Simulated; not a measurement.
# Heat capacity of BaMoO₃ from its phonons

BaMoO₃, cubic, space group Pm3̄m (No. 221); a = 4.010 Å. The phonons behind the curve were computed with PBEsol from force constants that density-functional perturbation theory gave on 4 × 4 × 4 wavevectors (a plane-wave cutoff of 420 eV and 12 × 12 × 12 k-points), at the computed lattice constants.

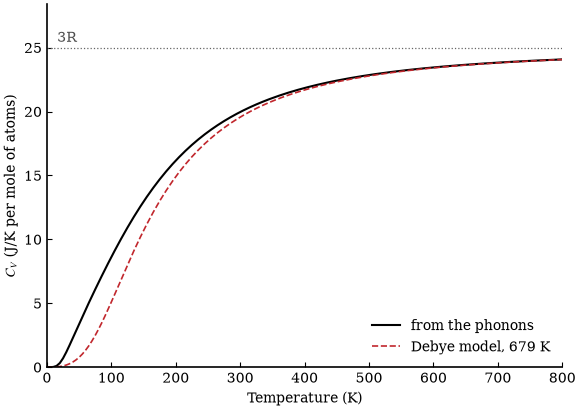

At 300 K the heat capacity is 20.0 J/K per mole of atoms, 80 % of the classical 3R = 24.9. It passes half of the classical value at 144 K. The highest phonon frequency is 636 cm⁻¹, which corresponds to 914 K: far below that temperature the stiffest modes are hardly excited. The dashed line is a Debye model with 679 K, taken from the second moment of the spectrum. It departs most near 85 K, where it is 3.7 J/K lower than the sum over the computed modes. All of this is harmonic, at constant volume.

The run says nothing on whether this crystal structure is the stable one.

Measured cost: 41 min on 4 threads of Arm Neoverse V1, shared host (DFPT phonons, PBEsol, BaMoO3, 5 atoms, k-mesh 12×12×12, cutoff 420 eV, q-mesh 4×4×4).
